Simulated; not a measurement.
**Ge(SiH3)2H2 (Si2GeH8): geometry, orbitals and charge**

What does Ge(SiH3)2H2 (Si2GeH8) look like as a singlet, and where do its frontier electrons sit?

The runs use an electronic-structure code, Gaussian basis; RKS PBE0-D4/def2-TZVP.

Plan: a search for the lowest solution at PBE0-D4/def2-SVP; a single point at PBE0-D4/def2-TZVP.

2 further runs of the same task are left out: 2 set aside as unsound or not needed.

## (1) The geometry

The geometry is that of the singlet, from an earlier relaxation (PBE-D4/def2-SVP).

11 atoms, charge 0, spin multiplicity 1.

Atoms are counted from 1 here; the program's logs count them from 0.

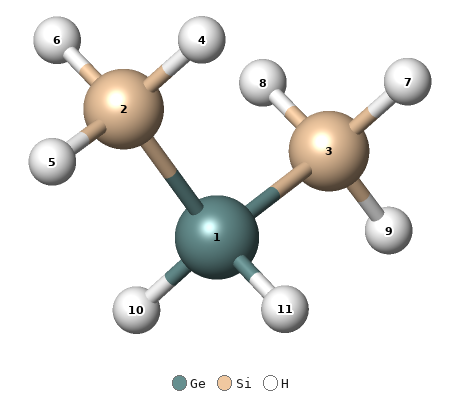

The structure; germanium teal, silicon light orange, hydrogen white; atoms are numbered from 1 in the order of the file.

Bonds by kind at the end (by distance):

```
 bond  count  shortest (Å)  longest (Å)
Ge–Si      2         2.394        2.394
 H–Si      6         1.505        1.505
 Ge–H      2         1.555        1.555
```

## (2) Searching for the lowest solution, PBE0-D4/def2-SVP

start.molden holds the orbitals of an earlier run on this state, given as this run's starting guess.

File in.yaml:

```yaml
crystal:
  periodic: [false, false, false]
  atoms:
    - {symbol: Ge, position_ang: [-0.809080, 0.032293, -0.574795]}
    - {symbol: Si, position_ang: [-0.834728, -0.026658, 1.818296]}
    - {symbol: Si, position_ang: [1.442985, 0.002358, -1.386161]}
    - {symbol: H, position_ang: [-0.153846, -1.279544, 2.300787]}
    - {symbol: H, position_ang: [-2.242904, -0.003806, 2.349673]}
    - {symbol: H, position_ang: [-0.091178, 1.163976, 2.362051]}
    - {symbol: H, position_ang: [2.135548, -1.247060, -0.911356]}
    - {symbol: H, position_ang: [2.188566, 1.196789, -0.853642]}
    - {symbol: H, position_ang: [1.481481, 0.037040, -2.890540]}
    - {symbol: H, position_ang: [-1.530334, 1.315116, -1.076047]}
    - {symbol: H, position_ang: [-1.586500, -1.190504, -1.138266]}
basis:
  gaussian: {orbitals: def2-SVP, initial_orbitals: start.molden}
hamiltonian: {xc: pbe0, dispersion: d4}
output: {orbitals: {seedname: orbitals}}
```

Launch:

```console
> dft run in.yaml --threads 2 --pin off --events-out ev --progress --plain --max-ram 4352MiB
```

Standard output:

```text
Functional definition: PBE0
  name "PBE0"
  cite "Adamo & Barone, J. Chem. Phys. 110, 6158 (1999) doi:10.1063/1.478522"
  cite "Perdew, Burke & Ernzerhof, Phys. Rev. Lett. 77, 3865 (1996) doi:10.1103/PhysRevLett.77.3865"
  parent pbe
  parameter a = 0.25
  parameter kappa = 0.804
  parameter beta = 0.06672455060314922
  exchange = (1 - a)*pbe_x(kappa = kappa, mu = beta*pi^2/3) + a*exact_x
  correlation = pbe_c(beta = beta)
1063 factors; integrals over basis functions are off by at most 1.2e-3 eV
mean field evaluation 1: about -72286.6689 eV, gradient 1.3e2 eV
mean field evaluation 2: about -72323.8847 eV, gradient 6.6e1 eV
mean field evaluation 4: about -72377.3771 eV, gradient 4.9e0 eV
mean field evaluation 8: about -72377.6108 eV, gradient 1.9e-3 eV
mean field evaluation 16: about -72377.6104 eV, gradient 3.1e-1 eV
mean field -72377.61075477 eV, -2659.8281359310 hartree, gradient 1.2e-5 eV, S^2 0.000000; 1 other end points of the search recorded, 0 dependent functions left out
reference -72377.61078645 eV, -2659.8281370953 hartree; 34, 34 occupied and 74, 74 virtual orbitals, 1063 factors
Total energy: -72377.81293133 eV, -2659.8355657828 hartree
```

It took 2.6 s on 2 threads of Intel Xeon Platinum 8488C, shared host.

HOMO -7.97 eV, LUMO 0.05 eV.

## (3) Single point, PBE0-D4/def2-TZVP

Edit in.yaml of step 2 so:

```diff
@@ -15,4 +15,5 @@
 basis:
-  gaussian: {orbitals: def2-SVP, initial_orbitals: start.molden}
+  gaussian: {orbitals: def2-TZVP, initial_orbitals: start.molden}
 hamiltonian: {xc: pbe0, dispersion: d4}
+scf: {omitted_lower_state_checks: [starts]}
 output: {orbitals: {seedname: orbitals}}
```

Same command.

Standard output:

```text
Functional definition: PBE0
  name "PBE0"
  cite "Adamo & Barone, J. Chem. Phys. 110, 6158 (1999) doi:10.1063/1.478522"
  cite "Perdew, Burke & Ernzerhof, Phys. Rev. Lett. 77, 3865 (1996) doi:10.1103/PhysRevLett.77.3865"
  parent pbe
  parameter a = 0.25
  parameter kappa = 0.804
  parameter beta = 0.06672455060314922
  exchange = (1 - a)*pbe_x(kappa = kappa, mu = beta*pi^2/3) + a*exact_x
  correlation = pbe_c(beta = beta)
these checks for a lower state are left out or cut short: starts
1289 factors; their error is unknown
mean field evaluation 1: about -72388.4428 eV, gradient 1.3e2 eV
mean field evaluation 2: about -72389.9121 eV, gradient 2.4e0 eV
mean field evaluation 4: about -72390.2564 eV, gradient 1.5e-1 eV
mean field -72390.25645971 eV, -2660.2928570162 hartree, gradient 3.2e-5 eV, S^2 0.000000; 0 other end points of the search recorded, 0 dependent functions left out
reference -72390.25649905 eV, -2660.2928584617 hartree; 34, 34 occupied and 136, 136 virtual orbitals, 1289 factors
Total energy: -72390.45864393 eV, -2660.3002871492 hartree
Checks for a lower state left out: starts
```

Run time: 2.9 s. Hardware: 2 threads of Intel Xeon Platinum 8488C, shared host.

HOMO -7.92 eV, LUMO -0.16 eV.

Mulliken charges, from this run's orbitals:

| atom | value (e) |
| --- | --- |
| Ge1 | 0.01 |
| Si2 | -0.01 |
| Si3 | -0.01 |
| H4 | -0.01 |
| H5 | -0.01 |
| H6 | -0.01 |
| H7 | -0.01 |
| H8 | -0.01 |
| H9 | -0.01 |
| H10 | 0.02 |
| H11 | 0.02 |

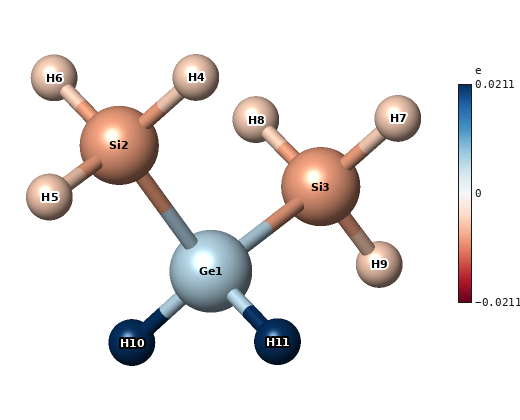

Mulliken charges, from this run's orbitals, as colours on the atoms.

Largest Mayer bond orders: Ge1–Si2 0.95; Ge1–Si3 0.95; Si2–H5 0.95; Si3–H9 0.95; Si2–H4 0.94; Si2–H6 0.94; Si3–H7 0.94; Si3–H8 0.94; Ge1–H10 0.93; Ge1–H11 0.93.

## (4) Summary of results

| quantity | value |
| --- | --- |
| point group | C2v |
| commonest bond, hydrogen aside | Ge–Si, 2 of mean length 2.394 Å |
| HOMO, LUMO at PBE0-D4/def2-TZVP | -7.92, -0.16 eV |

What this shows: No usable vibrations, so a minimum isn't proven.
